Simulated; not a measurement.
# FeO: parallel and opposed starts

Wanted: the moments of FeO and the energy of each order that was tried.

Calculated with an electronic-structure code; LDA with U = 5.85 eV on Fe d; plane-wave spin-polarised DFT, collinear, default PAW files, self-consistent single point.

**1. The starting structure**

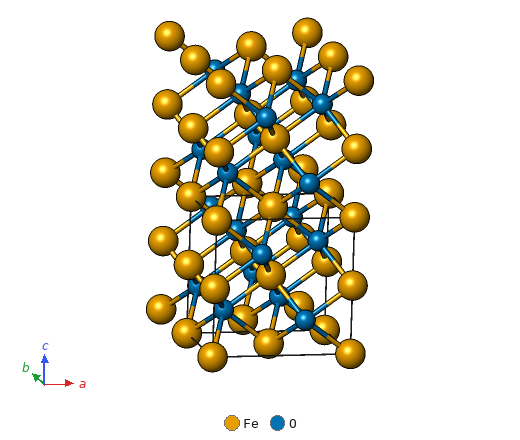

Start, viewed slightly off an axis; iron orange, oxygen blue. 1×2×2 cells are drawn. This picture shows the conventional cell, with its axes. Some periodic images of atoms are drawn too.

**2. Order 1, typed as ferro ++**

The first start has every moment pointing the same way.

File input.yaml:

```yaml
crystal:
  lattice:
    - [2.682362, -1.52443, 0.0]
    - [2.682362, 1.52443, 0.0]
    - [-0.234311, 0.0, 5.269449]
  atoms:
    - { symbol: Fe, position: [0.0, 0.0, 0.0], spin: 4.0 }
    - { symbol: Fe, position: [0.0, 0.0, 0.5], spin: 4.0 }
    - { symbol: O, position: [0.664533, 0.664533, 0.255701] }
    - { symbol: O, position: [0.335467, 0.335467, 0.744299] }
magnetization:
  spin_polarized: true
kpoints:
  mp_grid: { grid: [8, 8, 4] }
hamiltonian:
  xc: lda
  hubbard: { sites: [{ species: Fe, l: d, u_eff: 5.85 }] }
scf:
  occupations: { method: fermi_dirac, width: 0.05 }
checkpoint:
  write: ground.run
  compress: false
  write_wavefunctions: false
  write_every: 100000
```

Command:

```
> dft run input.yaml --threads 2 --pin off --max-ram 5120MiB --backend cpu --events-out ev --progress --plain --runs-dir out
```

Numbers of over 12 decimals in the logs are rounded to 6 here.

What it wrote:

```text
Fe: projections on atomic orbitals take those of the free atom [Ne] 3s2 3p6 3d6 4s2, of charge +0.00 (hamiltonian.pseudopotentials.projection_atoms); the dataset's partial waves leave at most 1.1e-6 of an orbital's norm unspanned inside its sphere
O: projections on atomic orbitals take those of the free atom [He] 2s2 2p4, of charge +0.00 (hamiltonian.pseudopotentials.projection_atoms); the dataset's partial waves leave at most 1.9e-8 of an orbital's norm unspanned inside its sphere
Engine: dft, aarch64-unknown-linux-gnu
Pseudopotentials: kind: paw
Pseudopotential: Fe, paw, valence charge 16, recommended cutoff 420 eV (normal), Fe.paw
Pseudopotential: O, paw, valence charge 6, recommended cutoff 420 eV (normal), O.paw
Functional definition: SPW92
  exchange = slater_x
  correlation = pw_c
Crystal: 4 atoms, lattice volume = 43.094 Å³
Basis set: ecut = 420 eV, 837 PW (Γ)
Bands: 32, of which v1, the nominal top of the filled ones, is band 22 counted from 1 (21 counted from 0)
Symmetry: 4 space group operations
Space group: C2/m (ITA 12), of the structure as read, at distance tolerance 3.5e-5 Å
Magnetic group: BNS 12.58 (UNI 65), of the structure as read, at distance tolerance 3.5e-5 Å
k-points: 78 of 256
Non-local potential: Fe, projectors of the file, l = 0: 3, l = 1: 2, l = 2: 3, l = 3: 1
Non-local potential: O, projectors of the file, l = 0: 2, l = 1: 2, l = 2: 1
PAW form: soft (Blöchl's): semilocal exchange-correlation on the pseudo side does not see the compensation charge
PAW frozen core: Fe, regenerated for the run's functional, and the local potential with it (the file was generated under x = pbe(κ = 0.804, μ = 0.219515), c = pbe(β = 0.066725))
PAW frozen core: O, regenerated for the run's functional, and the local potential with it (the file was generated under x = pbe(κ = 0.804, μ = 0.219515), c = pbe(β = 0.066725))
PAW one-centre angular grid: Fe, 590 points (default); XC on 64 Gauss nodes
PAW one-centre angular grid: O, 110 points (default); XC on 64 Gauss nodes
Initial density: superposition of atomic densities (chi_scale 0.1, normalization cell, long waves kept (reshape's long-wave potential 0.02 eV rms))
Starting moments: Σ|m| = 8 μB on 2 of 4 sites
Initial wavefunctions: pseudopotential atomic-orbital guess
Functional: x = slater, c = lda
SCF iter   1: F=—  HF=-9943.295878 eV  |F-HF|=—  |Δ(HF+E_count)|=         —  Δρ=1.10e-1 (↑5.98e-2 ↓1.10e-1)  dr2=1.00e1  dr2_m=5.19e-1  M=8.000 μB ∫|m|=8.000 μB  β_m=0.30  ethr=3.10e-3  ⟨swp⟩=5.3  Hψ=17596  notcnv=0  defer=10
preconditioner: auto → Kerker (q_TF=auto, 2.738 Å⁻¹)  [metal: Δε(μ)=0.010 eV  Ē_g=12.667 eV  σ=0.050 eV  W_gap=0.05  n_scr=22 (ndim 8)  ℏωp=29.9 eV  f_vac=0.000  D(μ)=4.39/eV (n_scr^D=60)]
spin=Collinear: Kerker preconditioning applied to the charge; magnetization (m = ρ↑ − ρ↓) channel mixes plain (no charge-response kernel on spin).
SCF iter   2: F=—  HF=-9942.029329 eV  |F-HF|=—  |Δ(HF+E_count)|=    1.27e0  Δρ=4.22e-2 (↑2.84e-2 ↓4.22e-2)  dr2=1.16e0  dr2_m=1.97e-1  M=8.008 μB ∫|m|=8.008 μB  β_m=1.00  ethr=3.10e-3  ⟨swp⟩=3.0  Hψ=10711  notcnv=0  defer=390
SCF iter   3: F=—  HF=-9942.281397 eV  |F-HF|=—  |Δ(HF+E_count)|=   2.52e-1  Δρ=4.58e-2 (↑2.00e-2 ↓4.58e-2)  dr2=1.08e0  dr2_m=2.42e-1  M=8.009 μB ∫|m|=8.014 μB  β_m=0.30  ethr=2.64e-3  ⟨swp⟩=2.1  Hψ=7270  notcnv=0  defer=381
SCF iter   4: F=—  HF=-9942.531859 eV  |F-HF|=—  |Δ(HF+E_count)|=   2.50e-1  Δρ=3.08e-2 (↑1.60e-2 ↓3.08e-2)  dr2=4.64e-1  dr2_m=8.85e-2  M=8.010 μB ∫|m|=8.017 μB  β_m=0.30  ethr=2.46e-3  ⟨swp⟩=2.0  Hψ=5573  notcnv=0  defer=381
SCF iter   5: F=—  HF=-9942.820070 eV  |F-HF|=—  |Δ(HF+E_count)|=   2.88e-1  Δρ=4.99e-2 (↑1.57e-2 ↓4.99e-2)  dr2=1.89e0  dr2_m=1.68e-1  M=8.053 μB ∫|m|=8.058 μB  β_m=0.30  ethr=1.05e-3  ⟨swp⟩=3.1  Hψ=9702  notcnv=0  defer=465
SCF iter   6: F=—  HF=-9942.965237 eV  |F-HF|=—  |Δ(HF+E_count)|=   1.45e-1  Δρ=2.69e-2 (↑1.02e-2 ↓2.69e-2)  dr2=2.85e-1  dr2_m=8.44e-2  M=8.050 μB ∫|m|=8.057 μB  β_m=1.00  ethr=1.05e-3  ⟨swp⟩=2.3  Hψ=6993  notcnv=0  defer=465
SCF iter   7: F=—  HF=-9943.334728 eV  |F-HF|=—  |Δ(HF+E_count)|=   3.69e-1  Δρ=2.52e-2 (↑1.00e-2 ↓2.52e-2)  dr2=1.64e-1  dr2_m=4.23e-2  M=8.028 μB ∫|m|=8.038 μB  β_m=0.30  ethr=6.49e-4  ⟨swp⟩=2.0  Hψ=6654  notcnv=0  defer=475
SCF iter   8: F=—  HF=-9943.817083 eV  |F-HF|=—  |Δ(HF+E_count)|=   4.82e-1  Δρ=2.05e-2 (↑1.49e-2 ↓2.05e-2)  dr2=2.66e-1  dr2_m=4.45e-2  M=8.009 μB ∫|m|=8.018 μB  β_m=0.30  ethr=3.73e-4  ⟨swp⟩=2.5  Hψ=8285  notcnv=0  defer=475
SCF iter   9: F=—  HF=-9944.295272 eV  |F-HF|=—  |Δ(HF+E_count)|=   4.78e-1  Δρ=3.51e-2 (↑3.51e-2 ↓1.88e-2)  dr2=5.25e-1  dr2_m=3.96e-2  M=8.013 μB ∫|m|=8.020 μB  β_m=1.00  ethr=3.73e-4  ⟨swp⟩=2.9  Hψ=10812  notcnv=0  defer=455
SCF iter  10: F=—  HF=-9944.279369 eV  |F-HF|=—  |Δ(HF+E_count)|=   1.59e-2  Δρ=1.34e-2 (↑1.34e-2 ↓7.72e-3)  dr2=9.52e-2  dr2_m=4.44e-3  M=8.008 μB ∫|m|=8.014 μB  β_m=0.30  ethr=3.73e-4  ⟨swp⟩=2.5  Hψ=8734  notcnv=0  defer=456
[...]
spin-set hold released at iteration 15 (site moments contracting): the magnetisation degrees of freedom join the quasi-Newton model from the next iteration; the mixer history was flushed
[...]
iteration 91: the SCF's residuals had fallen too slowly under its mixing. It goes on by minimising its free energy, and can end on another state than longer mixing would; under `scf.algorithm: density_mixing` no SCF does so, but by `scf.convergence.dm_fallback`
SCF iter  92: F=—  HF=-9944.571430 eV  |F-HF|=—  |Δ(HF+E_count)|=   5.41e-6  Δρ=2.70e-5 (↑1.54e-5 ↓2.70e-5)  dr2=2.58e-7  dr2_m=5.01e-8  M=-0.000 μB ∫|m|=7.513 μB  ethr=5.01e-10  ⟨swp⟩=5.1  Hψ=31498  notcnv=0
SCF iter  93: F=—  HF=-9944.571542 eV  |F-HF|=—  |Δ(HF+E_count)|=   1.13e-4  Δρ=4.97e-5 (↑4.97e-5 ↓4.62e-5)  dr2=1.57e-6  dr2_m=2.14e-7  M=-0.000 μB ∫|m|=7.514 μB  ethr=5.01e-10  ⟨swp⟩=4.3  Hψ=23575  notcnv=0
SCF iter  94: F=—  HF=-9944.603890 eV  |F-HF|=—  |Δ(HF+E_count)|=   3.23e-2  Δρ=6.24e-4 (↑5.01e-4 ↓6.24e-4)  dr2=3.79e-4  dr2_m=3.07e-5  M=0.000 μB ∫|m|=7.532 μB  ethr=5.01e-10  ⟨swp⟩=6.0  Hψ=31863  notcnv=0
SCF iter  95: F=—  HF=-9944.606954 eV  |F-HF|=—  |Δ(HF+E_count)|=   3.06e-3  Δρ=3.98e-4 (↑2.04e-4 ↓3.98e-4)  dr2=7.53e-5  dr2_m=5.58e-6  M=0.000 μB ∫|m|=7.534 μB  ethr=5.01e-10  ⟨swp⟩=4.5  Hψ=28958  notcnv=0
SCF iter  96: F=—  HF=-9944.607037 eV  |F-HF|=—  |Δ(HF+E_count)|=   8.39e-5  Δρ=5.45e-5 (↑4.02e-5 ↓5.45e-5)  dr2=1.56e-6  dr2_m=1.51e-7  M=0.000 μB ∫|m|=7.535 μB  ethr=5.01e-10  ⟨swp⟩=4.1  Hψ=23127  notcnv=0
SCF iter  97: F=-9944.607038 eV  HF=-9944.607038 eV  |F-HF|=8.01e-8  |Δ(HF+E_count)|=   8.14e-7  Δρ=1.12e-5 (↑6.48e-6 ↓1.12e-5)  dr2=6.71e-8  dr2_m=4.57e-9  M=0.000 μB ∫|m|=7.535 μB  ethr=2.27e-10  ⟨swp⟩=2.7  Hψ=17742  notcnv=0
SCF 1 converged in 97 iterations: F = -9944.607038 eV  dr2 = 6.71e-8
  greatest PAW one-centre occupation: 1.006 electrons in one spin orbital (limit 2), on the Fe atom at site 1 (counted from 0), in its partial waves of l = 1
Symmetry: 2 space group operations
k-points: 132 of 256
Initial density: read from a saved state, or passed on in memory by an earlier SCF of this step, an earlier step, the calling program or the single point that the run made first
Starting moments: Σ|m| = 8 μB on 2 of 4 sites; this step starts from the density that it was given
Initial wavefunctions: those read from a saved state, or passed on in memory by an earlier step or the calling program
iter 1 solved again at ethr=1.52e-10 eV; its pass at ethr=2.27e-6 eV (dr2=6.68e-8 eV) is discarded
SCF iter   1: F=—  HF=-9944.607038 eV  |F-HF|=—  |Δ(HF+E_count)|=         —  Δρ=1.12e-5 (↑6.47e-6 ↓1.12e-5)  dr2=6.68e-8  dr2_m=4.55e-9  M=0.000 μB ∫|m|=7.535 μB  ethr=1.52e-10  ⟨swp⟩=1.0  Hψ=39041  notcnv=0
preconditioner: auto → Resta (q_TF=auto, 2.738 Å⁻¹)  ε∞=6.1  [insulator: Δε(μ)=1.827 eV  Ē_g=13.296 eV  σ=0.050 eV  W_gap=1.00  n_scr=22 (ndim 8)  ℏωp=29.9 eV  f_vac=0.000  D(μ)=0.00/eV (n_scr^D=0)  ε∞_Penn≈6.1]
spin=Collinear: Resta preconditioning applied to the charge; magnetization (m = ρ↑ − ρ↓) channel mixes plain (no charge-response kernel on spin).
SCF iter   2: F=—  HF=-9944.607019 eV  |F-HF|=—  |Δ(HF+E_count)|=   1.89e-5  Δρ=7.02e-5 (↑7.02e-5 ↓6.23e-5)  dr2=2.66e-6  dr2_m=5.48e-8  M=0.000 μB ∫|m|=7.535 μB  ethr=2.27e-6  ⟨swp⟩=1.0  Hψ=25555  notcnv=0
SCF iter   3: F=-9944.607038 eV  HF=-9944.607038 eV  |F-HF|=1.48e-8  |Δ(HF+E_count)|=   1.89e-5  Δρ=3.63e-6 (↑2.29e-6 ↓3.63e-6)  dr2=1.86e-8  dr2_m=5.87e-10  M=0.000 μB ∫|m|=7.535 μB  ethr=2.27e-10  ⟨swp⟩=1.8  Hψ=18846  notcnv=0
an SCF along what the orbitals of the run's state read of its open shells (or to have them read: on a GPU, or by another smearing), with 2 of the crystal's symmetry operations given up (132 k-points in place of 78), reached no lower state that the run goes on to. This is no proof of a minimum
WARN: the starting moments were not kept: 1 of 2 ended reversed and 1 kept their direction, counting a site from 0.1 μB. The largest reversed, site 1 (counted from 0, in the order of the report's site_moments_mub), started with +4.0 μB and closes at -3.4e0 μB in its sphere. The net magnetisation is 1.6e-10 μB in size, at most 0.1 of the 8 μB that the starting moments add up to as vectors. The SCF closed on another ma [...]
SCF converged after 97 iterations
Magnetization: 0.0000 μB (22.0000 up, 22.0000 down)
Absolute magnetization: 7.5359 μB (∫|ρ↑−ρ↓|, with the PAW one-centre terms)
Spin contamination: 3.9529 ħ² per cell (⟨S²⟩ above its minimum at these occupations)
Per-site moments (μB) at R_I (Å): [(3.469559, 0.905277), (-3.449022, 0.893642), (-0.00221029, 0.893642), (-0.00221029, 0.893642)]
Free energy (F): -9944.607038 eV
Harris-Foulkes:  -9944.607038 eV  (|F-HF|=8.01e-8)
Internal energy: -9944.607038 eV  (E = F + TS)
E sigma→0 (E₀):  -9944.607038 eV
Fermi energy:    12.034940 eV
--- Per-component energies (eV) ---
  E_band       = -630.343080
  E_kinetic    = 1023.359085
  E_local      = -5476.736830  (includes V_loc(G=0)·N_el)
  E_nonlocal   = 571.780130
  E_hartree    = 2222.488992
  E_xc         = -369.656192
  E_vxc        = -477.123367  (∫ρ·V_xc dr)
  E_hubbard    = 1.754436  (on-site DFT+U / exact-exchange correction)
  E_vhub       = -33.075746  (the Hubbard potential's part of the band-sum identity)
  E_paw        = -2914.893432  (= ΣΔE_a)
  E_vpaw       = -683.514108  (= ΣTr[D̂ρ^β])
  E_aug_tail   = 0.006961  (compensation charges beyond the density's cutoff)
  E_ewald      = -5003.707104
  E_core_change = 0.996914  (= ΣΔE_core)
  E_smearing   = -0.000000  (= −TS)
  E_closure    = -0.000000  (closes the sum)
  Σ components = -9944.607038   (vs F -9944.607038, Δ=0.00e0)
--- Band table (eV; the first three rows and the last of 156) ---
  k-point 0 ↑: bands = [... 18 lower, 9.8982, 9.9048, 10.1726, 10.8429, 12.9131, 15.1665, 15.3022, 15.9631, ... 6 higher]
  k-point 1 ↑: bands = [... 18 lower, 9.4451, 10.3200, 10.6433, 10.6602, 13.9007, 15.0971, 15.2485, 15.9454, ... 6 higher]
  k-point 2 ↑: bands = [... 18 lower, 9.2119, 10.1872, 10.7197, 10.9231, 14.9610, 15.1926, 15.3687, 15.8463, ... 6 higher]
  k-point 77 ↓: bands = [... 18 lower, 8.6820, 10.4582, 10.6427, 10.8644, 14.1977, 15.6842, 15.8901, 16.1293, ... 6 higher]
Occupation matrices written to <dir>
```

The job ended after 2.3 min (2 threads of Arm Neoverse V2, shared host; peak memory 1.2 GiB; 4.4 min of CPU time).

Site moment by atom:

```
atom  site moment (μB)
 Fe1              3.47
 Fe2             -3.45
  O3              0.00
  O4              0.00
```

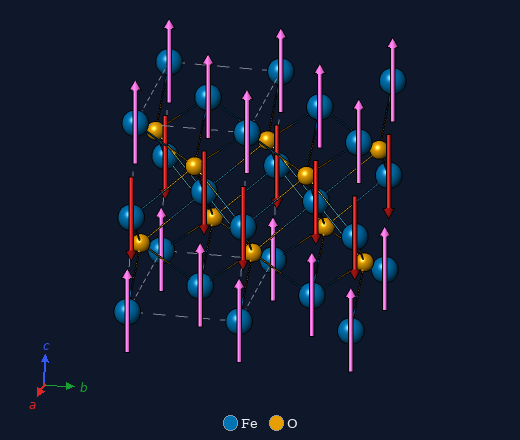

Site moment as arrows, the longest 3.47 μB. Up and down stand for the sign. Arrows give size and sign along the axis of quantisation, drawn up and down the page. The two directions have two colours. 1×2×1 conventional cells are drawn. Some periodic images of atoms are drawn too.

The run ends antiferromagnetic, with moments up to 3.47 μB; some typed moments turned over.

**3. Order 2, typed as antiferro q=(0,0,1/2) +−+−**

Wavevectors q are in fractions of the reciprocal vectors of the first cell as typed.

Now an order with opposed moments, at the same cutoff and smearing.

The shells start from the occupation matrices of the lowest run so far, in the hope that the orders share one orbital state.

This order needs a doubled cell of 8 atoms.

File input.yaml:

```yaml
crystal:
  lattice:
    - [2.682362, -1.52443, 0.0]
    - [2.682362, 1.52443, 0.0]
    - [-0.468622, 0.0, 10.538898]
  atoms:
    - { symbol: Fe, position: [0.0, 0.0, 0.0], spin: 4.0 }
    - { symbol: Fe, position: [0.0, 0.0, 0.5], spin: -4.0 }
    - { symbol: Fe, position: [0.0, 0.0, 0.25], spin: 4.0 }
    - { symbol: Fe, position: [0.0, 0.0, 0.75], spin: -4.0 }
    - { symbol: O, position: [0.664533, 0.664533, 0.1278505] }
    - { symbol: O, position: [0.664533, 0.664533, 0.6278505] }
    - { symbol: O, position: [0.335467, 0.335467, 0.3721495] }
    - { symbol: O, position: [0.335467, 0.335467, 0.8721495] }
magnetization:
  spin_polarized: true
kpoints:
  mp_grid: { grid: [8, 8, 2] }
hamiltonian:
  xc: lda
  hubbard:
    occupation_matrices:
      a0_more:
        matrix:
          - [0.9963, -0.0003, 0.0, 0.001, 0.0]
          - [-0.0003, 0.9959, 0.0, -0.001, 0.0]
          - [0.0, 0.0, 0.9958, 0.0, 0.0014]
          - [0.001, -0.001, 0.0, 0.9968, 0.0]
          - [0.0, 0.0, 0.0014, 0.0, 0.9971]
      a0_less:
        matrix:
          - [0.5216, 0.2888, 0.0, -0.3733, 0.0]
          - [0.2888, 0.2406, 0.0, -0.1965, 0.0]
          - [0.0, 0.0, 0.1, 0.0, -0.037]
          - [-0.3733, -0.1965, 0.0, 0.354, 0.0]
          - [0.0, 0.0, -0.037, 0.0, 0.0542]
      a1_more:
        matrix:
          - [0.9917, -0.0009, 0.0, -0.001, 0.0]
          - [-0.0009, 0.9953, 0.0, 0.0016, 0.0]
          - [0.0, 0.0, 0.9959, 0.0, -0.0015]
          - [-0.001, 0.0016, 0.0, 0.9967, 0.0]
          - [0.0, 0.0, -0.0015, 0.0, 0.997]
      a1_less:
        matrix:
          - [0.8917, 0.1506, 0.0, 0.2329, 0.0]
          - [0.1506, 0.1191, 0.0, 0.0024, 0.0]
          - [0.0, 0.0, 0.0757, 0.0, 0.0339]
          - [0.2329, 0.0024, 0.0, 0.1266, 0.0]
          - [0.0, 0.0, 0.0339, 0.0, 0.0628]
    sites:
      - { site: 0, l: d, u_eff: 5.85, starting_ns: [{ spin: up, occupation_matrix: a0_more }, { spin: down, occupation_matrix: a0_less }] }
      - { site: 1, l: d, u_eff: 5.85, starting_ns: [{ spin: up, occupation_matrix: a0_less }, { spin: down, occupation_matrix: a0_more }] }
      - { site: 2, l: d, u_eff: 5.85, starting_ns: [{ spin: up, occupation_matrix: a1_more }, { spin: down, occupation_matrix: a1_less }] }
      - { site: 3, l: d, u_eff: 5.85, starting_ns: [{ spin: up, occupation_matrix: a1_less }, { spin: down, occupation_matrix: a1_more }] }
scf:
  occupations: { method: fermi_dirac, width: 0.05 }
  lower_state_search: "off"
checkpoint:
  write: ground.run
  compress: false
  write_wavefunctions: false
  write_every: 100000
```

What it wrote:

```text
[...]
Crystal: 8 atoms, lattice volume = 86.189 Å³
Basis set: ecut = 420 eV, 1675 PW (Γ)
Bands: 63, of which v1, the nominal top of the filled ones, is band 44 counted from 1 (43 counted from 0)
Symmetry: 2 space group operations
[...]
k-points: 42 of 128 (time reversal used)
[...]
Starting moments: Σ|m| = 16 μB on 4 of 8 sites
Starting magnetic order: antiferromagnet; a translation exchanges its spin sublattices: spin-degenerate at every k-point
[...]
SCF iter   1: F=—  HF=-19892.401774 eV  |F-HF|=—  |Δ(HF+E_count)|=         —  Δρ=1.02e-1 (↑1.02e-1 ↓1.02e-1)  dr2=1.97e1  dr2_m=1.85e0  M=0.000 μB ∫|m|=14.844 μB  β_m=0.30  ethr=3.10e-3  ⟨swp⟩=5.2  Hψ=8954  notcnv=0  defer=31
[...]
SCF iter  40: F=-19889.157790 eV  HF=-19889.157790 eV  |F-HF|=8.95e-9  |Δ(HF+E_count)|=  4.73e-11  Δρ=2.43e-6 (↑2.43e-6 ↓2.43e-6)  dr2=1.16e-8  dr2_m=8.83e-10  M=0.000 μB ∫|m|=15.501 μB  ethr=1.32e-11  ⟨swp⟩=1.1  Hψ=8323  notcnv=0
SCF 1 converged in 40 iterations: F = -19889.157790 eV  dr2 = 1.16e-8
[...]
SCF converged after 40 iterations
Stability not told: the SCF's own minimisation came to no verdict on its close; the lowest value that the minimisation read is 1.4e-2 (residual 1.1e-3): no lower mode is shown, and none is ruled out
Magnetization: 0.0000 μB (44.0000 up, 44.0000 down)
Absolute magnetization: 15.5018 μB (∫|ρ↑−ρ↓|, with the PAW one-centre terms)
[...]
Per-site moments (μB) at R_I (Å): [(3.484105, 0.905277), (-3.484105, 0.905277), (3.472112, 0.893642), (-3.472112, 0.893642), (0.161368, 0.893642), (-0.161368, 0.893642), (0.00305002, 0.893642), (-0.00305002, 0.893642)]
Free energy (F): -19889.157790 eV
[...]
Internal energy: -19889.157790 eV  (E = F + TS)
E sigma→0 (E₀):  -19889.157790 eV
Fermi energy:    12.085585 eV
[...]
--- Specified on-site occupations, and those of the state reported ---
  electrons in the specified blocks: 25.0096 specified, 24.9856 found
  site 1 (l=d) ↑: largest change of an orbital's occupation 0.2110; electrons 1.2704 specified, 1.2640 found; spectral distance 0.0121
  site 0 (l=d) ↓: largest change of an orbital's occupation 0.2110; electrons 1.2704 specified, 1.2640 found; spectral distance 0.0121
[...]
--- Band table (eV; the first three rows and the last of 84) ---
  k-point 0 ↑: bands = [... 40 lower, 10.2094, 10.6490, 11.1573, 11.1860, 12.8955, 14.5631, 14.8719, 15.0328, ... 15 higher]
  k-point 1 ↑: bands = [... 40 lower, 10.3716, 10.6404, 11.1006, 11.1394, 13.7254, 14.0494, 14.6639, 14.8724, ... 15 higher]
  k-point 2 ↑: bands = [... 40 lower, 10.2001, 10.4881, 10.8031, 11.1368, 13.8077, 14.6358, 14.8689, 15.0151, ... 15 higher]
  k-point 41 ↓: bands = [... 40 lower, 9.8809, 10.5913, 10.8306, 11.0056, 14.4899, 15.1522, 15.5091, 15.7354, ... 15 higher]
Occupation matrices written to <dir>
```

Elapsed: 74 s, on 2 threads; peak memory 0.98 GiB.

Site moment by atom:

```
atom  site moment (μB)
 Fe1              3.48
 Fe2             -3.48
 Fe3              3.47
 Fe4             -3.47
  O5              0.16
  O6             -0.16
  O7              0.00
  O8              0.00
```

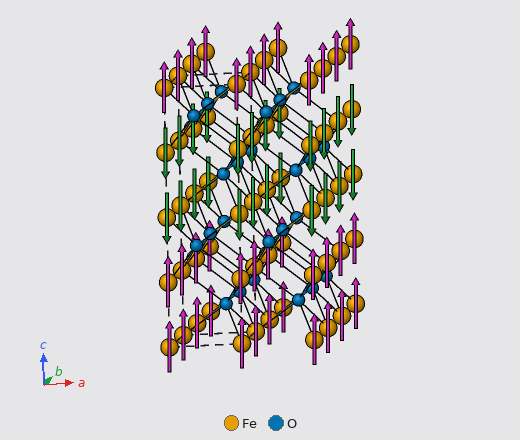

Site moment as arrows, the longest 3.48 μB. Up and down stand for the sign. Arrows give size and sign along the axis of quantisation, drawn up and down the page. The two directions have two colours. Bonds to atoms that aren't drawn are left out. 2×3×1 cells are drawn. Some periodic images of atoms are drawn too.

The run ends antiferromagnetic, with moments up to 3.48 μB, 7.04 meV an atom above the first run in free energy.

(Part 1 of 2 ends here.)

[Logs and program files are shortened in this print: banners, set-up blocks, solver, clock and traceback lines can be left out without a mark of their own.]

[Logs are printed without paths, hosts, clocks, repeated set-up lines and the standing remarks that a program may print on its own settings, such as how far it seeks lower states.]

[Hosts, paths, dates, database ids (printed as entryN), source tags and the programs' standing remarks are cut or masked in the printed files.]

[Where a cell is said to come from a database of computed structures, the database is the Materials Project.]
